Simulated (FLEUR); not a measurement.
# MnPt: moments and energy under compression and expansion

MnPt (space group P4/mmm, No. 123), with a = 2.830 Å and c = 3.660 Å. Three magnetic states were followed over a range of volumes, computed with PBE in FLEUR (10 × 10 × 10 k-points); the cell was scaled and nothing relaxed.

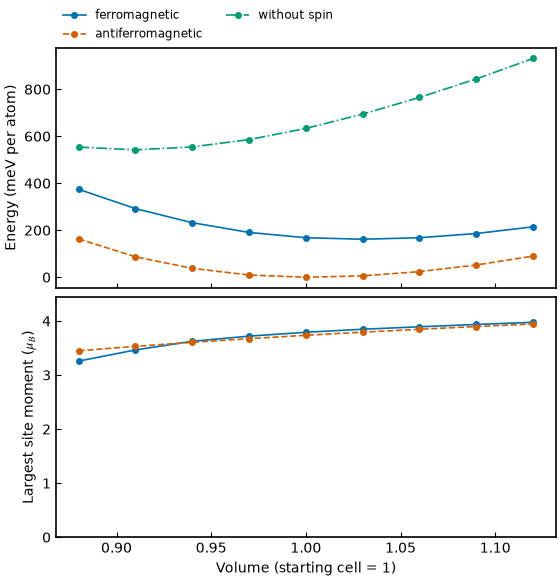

In the antiferromagnetic state all 4 magnetic neighbours at 2.83 Å are antiparallel. Of the states tried, the antiferromagnetic one is lowest at every volume. In the antiferromagnetic state the largest moment grows from 3.45 to 3.95 μB as the cell expands from 0.88 to 1.12. The magnetic state wants more room: its energy is lowest near 1.00, that without spin near 0.91. This is the magnetovolume effect. The measured Néel temperature is about 970 K (arXiv:2003.11569), though the pattern of that order isn't compared here.

Measured cost of this study's runs, whether or not they are used above (FLEUR, SCF, MnPt), all on 8 MPI ranks of Arm Neoverse V1, shared host:

| level | atoms | k-mesh | runs | wall time |
| --- | --- | --- | --- | --- |
| PBE, LAPW, spin-polarised | 2 | 10×10×10 | 9 | 15 to 19 s each |
| PBE, LAPW, spin-polarised | 4 | 5×10×10 | 9 | 43 to 54 s each |
| PBE, LAPW | 2 | 10×10×10 | 9 | 8.5 to 10 s each |
